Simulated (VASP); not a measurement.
# Fe with LDA: from relaxation to properties

How well does LDA reproduce what experiment finds for Fe? The cell is relaxed first, and properties follow on it. The steps: full relaxation (LDA), second relaxation, single point with fields (LDA), band structure (LDA), total and projected DOS (LDA), core levels (LDA), independent-particle dielectric function (LDA) and field gradients at the nuclei (LDA). The start is a cell from a database of measured crystal structures.

Main program and level: VASP 6.6.1; LDA, spin-polarised from a ferromagnetic start (one magnetic atom a cell); plane waves and PAW (Fe).

**Measured values to reproduce.**

For Fe, bcc (commercial iron metal powder), “Abiotic ammonium formation in the presence of Ni-Fe metals and alloys and its implications for the Hadean nitrogen cycle” (2008, pmc:2430951) gives, by powder XRD, LeBail refinement: lattice constant a (cubic cell parameter a) 2.866 ± 0.001 Å [commercial metal powder; measurement temperature not stated].

This is a report of a sequence of runs, with most program output left out.

The database entry behind the starting cell differs from later determinations by our own check (an axis about 0.7 % long against later determinations), so it need not match the best structure at ambient conditions.

## 1. Set-up

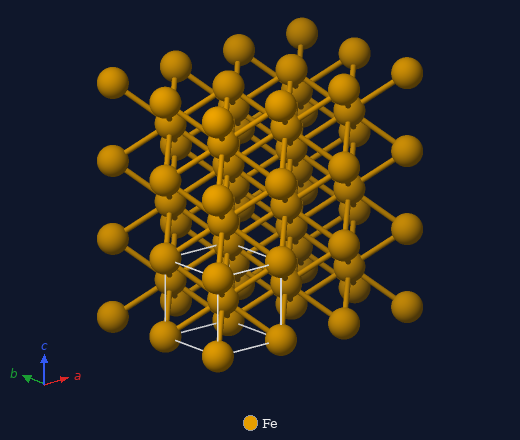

The cell as given, from a free direction (iron orange). 3×2×3 cells are drawn. This picture shows the conventional cell, with its axes. Some periodic images of atoms are drawn too.

## 2. Full relaxation (LDA)

The start need not lie at this functional's minimum. ISIF = 3 frees volume, shape and positions, and EDIFFG sets the threshold on forces and stress at which the search stops. LDA, the lowest rung, knows the local density alone.

INCAR reads:

```
SYSTEM = Fe
PREC = Accurate
ENCUT = 400
EDIFF = 1E-06
NELM = 100
ISMEAR = 1
SIGMA = 0.2
LREAL = .FALSE.
ALGO = Normal
GGA = CA
NBANDS = 10
ISPIN = 2
MAGMOM = 3
LMAXMIX = 4
LORBIT = 11
LWAVE = .FALSE.
LCHARG = .FALSE.
KPAR = 2
IBRION = 2
NSW = 60
ISIF = 3
EDIFFG = -0.01
```

POSCAR reads:

```
Fe
1.0
   -1.4430000000      1.4430000000      1.4430000000
    1.4430000000     -1.4430000000      1.4430000000
    1.4430000000      1.4430000000     -1.4430000000
Fe
1
Direct
    0.0000000000      0.0000000000      0.0000000000
```

KPOINTS reads:

```
Automatic mesh
0
Gamma
13 13 13
0 0 0
```

The projector-augmented-wave data sets are Fe (LDA family, release 64).

Launch:

```bash
> mpirun -np 2 vasp_std
```

Wall time 22 s (2 MPI ranks of AMD EPYC 7R43, shared host); peak memory 0.19 GiB.

The cell holds one magnetic atom, so no antiferromagnetic order fits into it. After so large a change of volume the plane waves of the start cell no longer fit, so the final stress carries a basis-set error. The run keeps the 48 symmetry operations of its start, so it cannot find a distortion of lower symmetry.

Step by step:

| step | energy less that of the first step (eV) | largest force (eV/Å) | pressure (GPa) | volume (Å³) |
| --- | --- | --- | --- | --- |
| 1 | 0.0000 | 0.0000 | -27.27 | 12.02 |
| 2 | 0.0896 | 0.0000 | 60.08 | 8.80 |
| 3 | -0.1647 | 0.0000 | -0.84 | 10.41 |
| 4 | -0.1648 | 0.0000 | -0.09 | 10.38 |

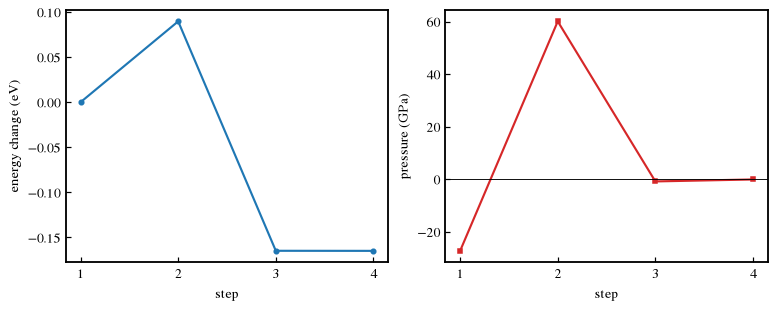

Energy and pressure along the relaxation.

| conventional cell, symmetrised | before | after | change |
| --- | --- | --- | --- |
| a (Å) | 2.886 | 2.748 | -4.8 % |
| b (Å) | 2.886 | 2.748 | -4.8 % |
| c (Å) | 2.886 | 2.748 | -4.8 % |
| volume (Å³/atom) | 12.02 | 10.38 | -13.6 % |

The relaxed structure:

```
Fe
1.0
    -1.37422    1.37422    1.37422
     1.37422   -1.37422    1.37422
     1.37422    1.37422   -1.37422
Fe
1
Direct
  0.00000 0.00000 0.00000
```

Numbers from this step:

```yaml
electrons: 8
bands: 10
irreducible_k_points: 84
symmetry_operations: 48
free_energy_toten: -9.231 eV
energy_at_zero_smearing: -9.231 eV
fermi_energy: 6.795 eV
pressure: -0.09474 GPa
moment_of_the_cell_from_the_last_line_of_the_log: 1.990 μB
metallic: yes
scf_cycles_over_all_ionic_steps: 40
```

Spin moment in the PAW sphere by atom:

| atom | spin moment in the PAW sphere (μB) |
| --- | --- |
| Fe1 | 1.96 |

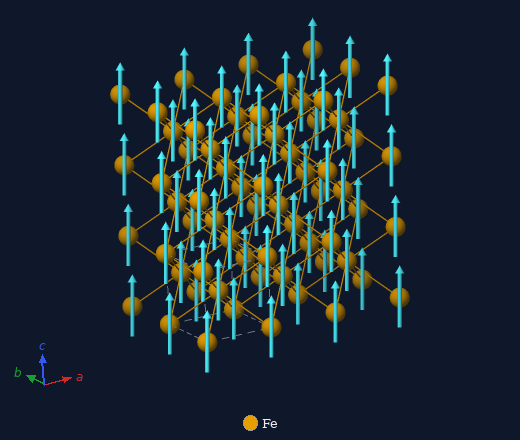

Spin moment in the PAW sphere as arrows, the longest 1.96 μB. Up and down stand for the sign. Arrows give size and sign along the axis of quantisation, drawn up and down the page. 3×2×3 conventional cells are drawn. Some periodic images of atoms are drawn too.

It ends with forces that vanish by symmetry and a pressure of -0.09 GPa. The volume lies -13.6 % from that of the database's start, which holds the thermal and zero-point expansion of its experiment. That is far more than a functional's usual error.

## 3. Second relaxation

The basis stayed that of the start cell while the cell moved. A rerun from the cell reached resets it; the error of the finite cutoff stays.

INCAR is that of step 2.

POSCAR reads:

```
Fe
1.0
   -1.3742204346      1.3742204346      1.3742204346
    1.3742204346     -1.3742204346      1.3742204346
    1.3742204346      1.3742204346     -1.3742204346
Fe
1
Direct
    0.0000000000      0.0000000000      0.0000000000
```

KPOINTS is that of step 2.

Launch:

```bash
> mpirun -np 2 vasp_std
```

It took 24 s on 2 MPI ranks; peak memory 0.18 GiB.

Little changed from the start: no atom moved by 0.005 Å and no cell edge by 0.1 %.

This step gave:

```yaml
free_energy_toten: -9.227 eV
energy_at_zero_smearing: -9.227 eV
fermi_energy: 6.815 eV
pressure: 0.02702 GPa
moment_of_the_cell_from_the_last_line_of_the_log: 1.987 μB
scf_cycles_over_all_ionic_steps: 27
```

It ends with forces that vanish by symmetry and a pressure of 0.03 GPa. The volume moved by only 0.15 %, so the volume is settled.

## 4. Single point with fields (LDA)

A single point on the relaxed cell gives a clean self-consistent state, with density, ELF and potential written out.

INCAR, as its differences from that of step 3:

```diff
@@ -16,7 +16,5 @@
 LWAVE = .FALSE.
-LCHARG = .FALSE.
-KPAR = 2
-IBRION = 2
-NSW = 60
-ISIF = 3
-EDIFFG = -0.01
+LCHARG = .TRUE.
+ISIF = 2
+LELF = .TRUE.
+LVHAR = .TRUE.
```

POSCAR reads:

```
Fe
1.0
   -1.3735385487      1.3735385487      1.3735385487
    1.3735385487     -1.3735385487      1.3735385487
    1.3735385487      1.3735385487     -1.3735385487
Fe
1
Direct
    0.0000000000      0.0000000000      0.0000000000
```

KPOINTS is that of step 3.

Launch:

```bash
> mpirun -np 2 vasp_std
```

The job ended after 14 s (2 MPI ranks; peak memory 0.15 GiB).

With spin, VASP writes an ELF for each channel.

Numbers from this step:

- SCF cycles: 15
- pressure: 0.007805 GPa

Valence electrons inside each PAW sphere by angular momentum. Sphere charges, by row:

| atom | s (e) | p (e) | d (e) | tot (e) |
| --- | --- | --- | --- | --- |
| Fe1 | 0.528 | 0.621 | 6.335 | 7.484 |

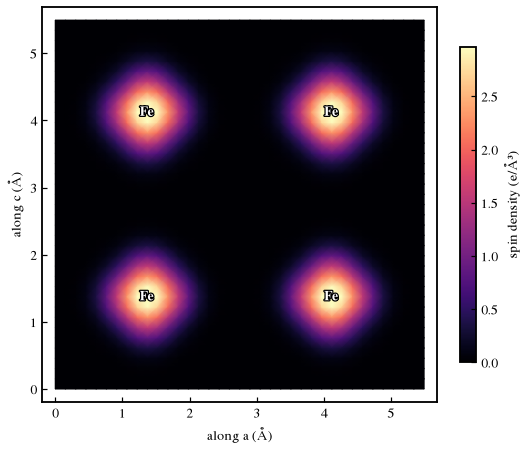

Spin density in the ac plane of the conventional cell at fractional y = 0.000, with atoms of Fe within 0.2 Å of it. The map starts off the cell's origin, so that atoms lie inside it.

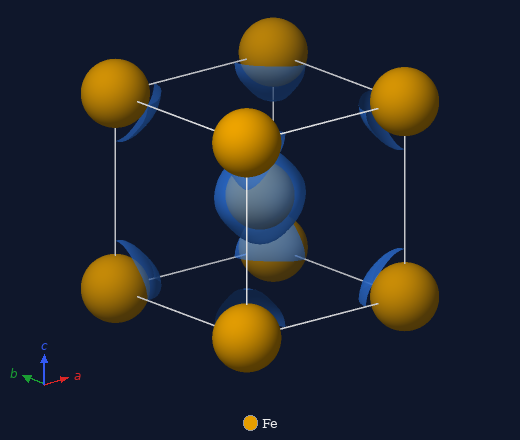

Surface of spin density = 0.64 e/Å³, which holds about 70 % of the integral of its size.

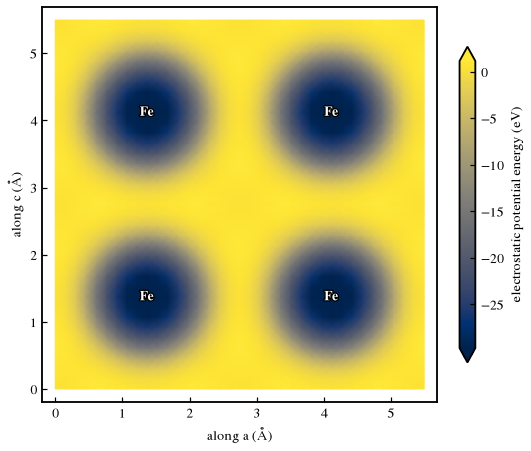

Electrostatic potential energy in the ac plane of the conventional cell at fractional y = 0.000, with atoms of Fe within 0.2 Å of it. With pseudopotentials it is smooth inside the atoms' cores, unlike the true potential. The map starts off the cell's origin, so that atoms lie inside it.

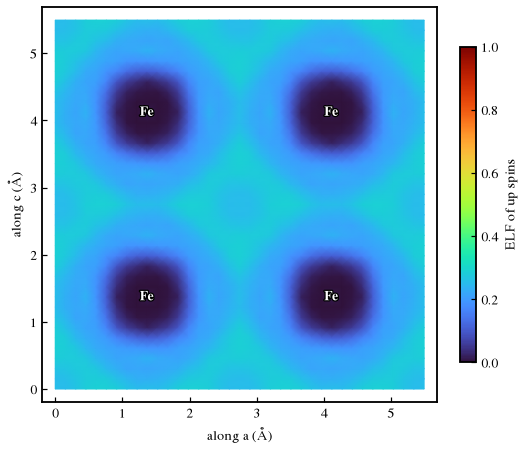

ELF of up spins in the ac plane of the conventional cell at fractional y = 0.000, with atoms of Fe within 0.2 Å of it. It is the smooth field of the valence electrons, not physical close to the nuclei. The map starts off the cell's origin, so that atoms lie inside it.

In this run the pressure is 0.01 GPa, small enough to go on.

## 5. Band structure (LDA)

Levels along the symmetry lines show where the bands peak and cross; KPOINTS_OPT computes them in the converged potential.

INCAR reads:

```
SYSTEM = Fe
PREC = Accurate
ENCUT = 400
EDIFF = 1E-06
NELM = 100
ISMEAR = 1
SIGMA = 0.2
LREAL = .FALSE.
ALGO = Normal
GGA = CA
NBANDS = 15
ISPIN = 2
MAGMOM = 1.954
LMAXMIX = 4
LORBIT = 11
LWAVE = .FALSE.
LCHARG = .FALSE.
KPAR = 2
```

POSCAR is that of step 4.

KPOINTS is that of step 4.

KPOINTS_OPT reads:

```
Line mode
16
Line-mode
Reciprocal
  0.00000000   0.00000000   0.00000000 GAMMA
  0.50000000  -0.50000000   0.50000000 H

  0.50000000  -0.50000000   0.50000000 H
  0.00000000   0.00000000   0.50000000 N

  0.00000000   0.00000000   0.50000000 N
  0.00000000   0.00000000   0.00000000 GAMMA

  0.00000000   0.00000000   0.00000000 GAMMA
  0.25000000   0.25000000   0.25000000 P

  0.25000000   0.25000000   0.25000000 P
  0.50000000  -0.50000000   0.50000000 H

  0.25000000   0.25000000   0.25000000 P
  0.00000000   0.00000000   0.50000000 N
```

Launch:

```bash
> mpirun -np 2 vasp_std
```

The job ended after 22 s (2 MPI ranks; peak memory 0.19 GiB).

Numbers from this step:

```yaml
scf_cycles: 13
bands: 15
fermi_energy: 6.814 eV
pressure: 0.1637 GPa
```

Spin up. The electronic bands at the labelled points (eV, zero at the Fermi level; # counts the bands kept):

| point | #2 | #3 | #4 | #5 | #6 |
| --- | --- | --- | --- | --- | --- |
| Γ | -2.58 | -2.58 | -2.58 | -1.02 | -1.02 |
| H | -5.46 | 0.24 | 0.24 | 0.24 | 10.35 |
| N | -3.85 | -0.98 | -0.78 | 0.29 | 0.56 |
| Γ | -2.58 | -2.58 | -2.58 | -1.02 | -1.02 |
| P | -3.68 | -3.68 | -0.74 | -0.74 | 9.16 |
| H | -5.46 | 0.24 | 0.24 | 0.24 | 10.35 |
| jump to P | -3.68 | -3.68 | -0.74 | -0.74 | 9.16 |
| N | -3.85 | -0.98 | -0.78 | 0.29 | 0.56 |

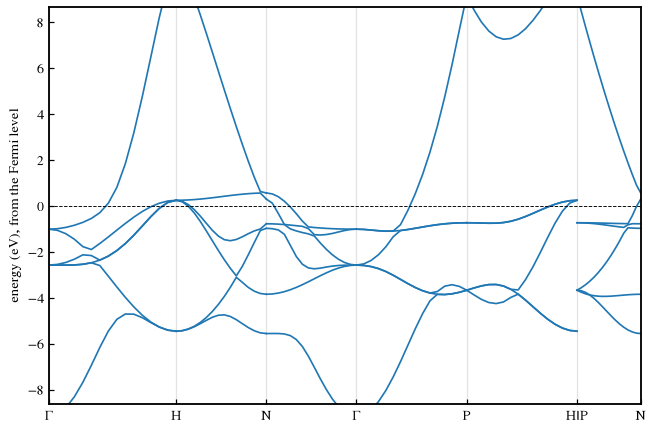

Electronic bands along the path.

Spin down. Electronic bands along the path, in eV, zero at the Fermi level; # counts the bands kept:

| point | #1 | #2 | #3 | #4 | #5 | #6 |
| --- | --- | --- | --- | --- | --- | --- |
| Γ | -8.81 | -0.96 | -0.96 | -0.96 | 1.11 | 1.11 |
| H | -4.01 | -4.01 | 2.10 | 2.10 | 2.10 | 10.81 |
| N | -4.43 | -2.38 | 0.68 | 1.03 | 1.40 | 2.44 |
| Γ | -8.81 | -0.96 | -0.96 | -0.96 | 1.11 | 1.11 |
| P | -2.42 | -2.42 | -2.42 | 1.45 | 1.45 | 10.13 |
| H | -4.01 | -4.01 | 2.10 | 2.10 | 2.10 | 10.81 |
| jump to P | -2.42 | -2.42 | -2.42 | 1.45 | 1.45 | 10.13 |
| N | -4.43 | -2.38 | 0.68 | 1.03 | 1.40 | 2.44 |

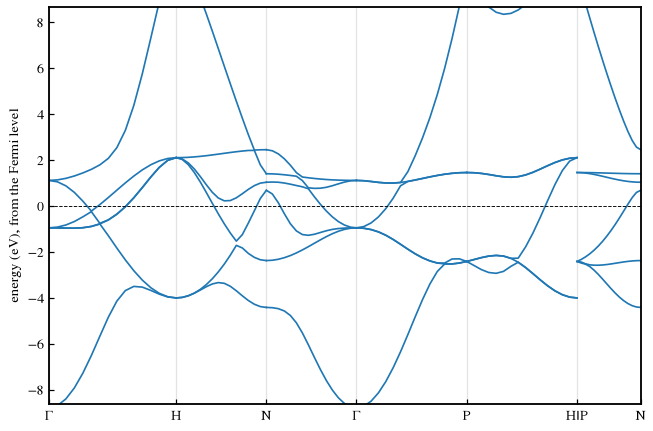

Electronic bands along the path.

There is no gap at this level.

Spin up: of the bands kept, 4 cross the Fermi level on this path. Spin down: of the bands kept, 3 cross the Fermi level on this path.

## 6. Total and projected DOS (LDA)

Here the states are counted by energy and projected on the atoms. The mesh is finer than in the run before.

INCAR, as its differences from that of step 5:

```diff
@@ -5,3 +5,3 @@
 NELM = 100
-ISMEAR = 1
+ISMEAR = -5
 SIGMA = 0.2
@@ -18 +18,2 @@
 KPAR = 2
+NEDOS = 2001
```

POSCAR is that of step 5.

KPOINTS reads:

```
Automatic mesh
0
Gamma
20 20 20
0 0 0
```

Launch:

```bash
> mpirun -np 2 vasp_std
```

The job ended after 46 s (2 MPI ranks; peak memory 0.32 GiB; 89 s of CPU time).

With tetrahedra the forces and stress of a metal are not exact derivatives of the energy.

This step gave:

* irreducible k-points: 256
* free energy (TOTEN): -9.225 eV
* Fermi energy: 6.752 eV
* pressure: -0.2735 GPa
* moment of the cell, from the last line of the log: 1.967 μB
* DOS at the Fermi level: 0.9939 states/eV/cell

The density of states has structure finer than the step of the table below, so its rows give means over 1 eV, whole bins alone (the curve runs from -12.0 to 8.00 eV). Peaks (eV: height): total down -3.3: 0.824, -2.3: 1.42, 1.5: 3.45; total up -4.6: 1.05, -3.7: 1.85, -2.8: 1.49, -0.7: 2.99; Fe d up -4.6: 0.760, -3.7: 1.64, -2.8: 1.25, -0.7: 2.91; Fe d down -3.3: 0.604, -2.3: 1.23, 1.5: 3.37.

States under -12.0 eV and over 8.0 eV are left out. Table of density of states by energy, zero at the Fermi level; means over each step; values in states/eV/cell:

| energy (eV) | total down | total up | Fe d up | Fe d down |
| --- | --- | --- | --- | --- |
| -10 | 0 | 0 | 0 | 0 |
| -9 | 0.00178 | 0.00905 | 0 | 0 |
| -8 | 0.0260 | 0.0351 | 5.3e-4 | 9.9e-5 |
| -7 | 0.0468 | 0.0600 | 0.00387 | 0.00128 |
| -6 | 0.0720 | 0.121 | 0.0285 | 0.00605 |
| -5 | 0.128 | 0.640 | 0.432 | 0.0302 |
| -4 | 0.398 | 0.762 | 0.651 | 0.231 |
| -3 | 0.469 | 1.04 | 0.888 | 0.351 |
| -2 | 1.03 | 0.426 | 0.357 | 0.873 |
| -1 | 0.706 | 1.54 | 1.47 | 0.573 |
| 0 | 0.415 | 0.674 | 0.623 | 0.367 |
| 1 | 1.34 | 0.149 | 0.102 | 1.30 |
| 2 | 0.706 | 0.135 | 0.0749 | 0.663 |
| 3 | 0.173 | 0.123 | 0.0590 | 0.128 |
| 4 | 0.145 | 0.107 | 0.0461 | 0.0889 |
| 5 | 0.122 | 0.0880 | 0.0351 | 0.0651 |
| 6 | 0.0985 | 0.0667 | 0.0250 | 0.0467 |
| 7 | 0.0732 | 0.0366 | 0.0121 | 0.0313 |

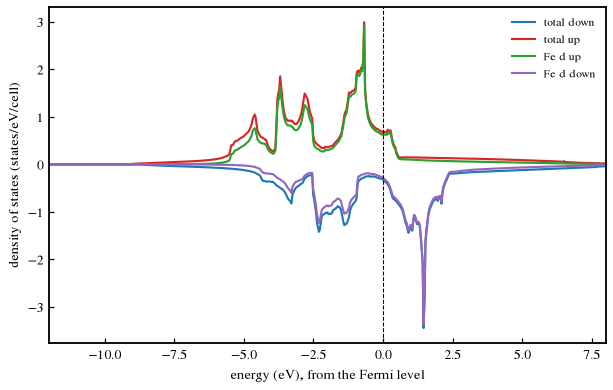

Density of states against energy. Down spins are drawn negative.

The finer mesh and the other smearing move the Fermi level by -0.06 eV from the 13×13×13 run, one measure of the sampling error in the zero of the bands above.

## 7. Core levels (LDA)

ICORELEVEL = 1 prints the core eigenvalues in the potential of the ground state.

INCAR, as its differences from that of step 6:

```diff
@@ -5,3 +5,3 @@
 NELM = 100
-ISMEAR = -5
+ISMEAR = 1
 SIGMA = 0.2
@@ -10,3 +10,3 @@
 GGA = CA
-NBANDS = 15
+NBANDS = 10
 ISPIN = 2
@@ -18,2 +18,2 @@
 KPAR = 2
-NEDOS = 2001
+ICORELEVEL = 1
```

POSCAR is that of step 6.

KPOINTS reads:

```
Automatic mesh
0
Gamma
13 13 13
0 0 0
```

Launch:

```bash
> mpirun -np 2 vasp_std
```

Elapsed: 13 s, on 2 MPI ranks; peak memory 0.16 GiB; 23 s of CPU time.

These are scalar-relativistic Kohn-Sham levels of the ground state, with no core hole, so they are not binding energies.

Numbers from this step:

| Property | Result |
| --- | --- |
| bands | 10 |
| irreducible k-points | 84 |
| free energy (TOTEN) | -9.227 eV |
| Fermi energy | 6.814 eV |
| pressure | 0.1778 GPa |
| moment of the cell, from the last line of the log | 1.987 μB |

[end of part 1 of 2]

[Lines on the potential files, build, host, timing and source positions are cut from VASP's logs without a mark.]

[Logs are printed without paths, hosts, clocks, repeated set-up lines and the standing remarks that a program may print on its own settings, such as how far it seeks lower states.]

[Hosts, paths, dates, database ids (printed as entryN), source tags and the programs' standing remarks are cut or masked in the printed files.]

[A measured line is paired with the nearest computed mode of its activity, which favours agreement.]

[In band tables of VASP the shares of atoms and orbitals are scaled to a sum of 1 inside the atoms' spheres.]
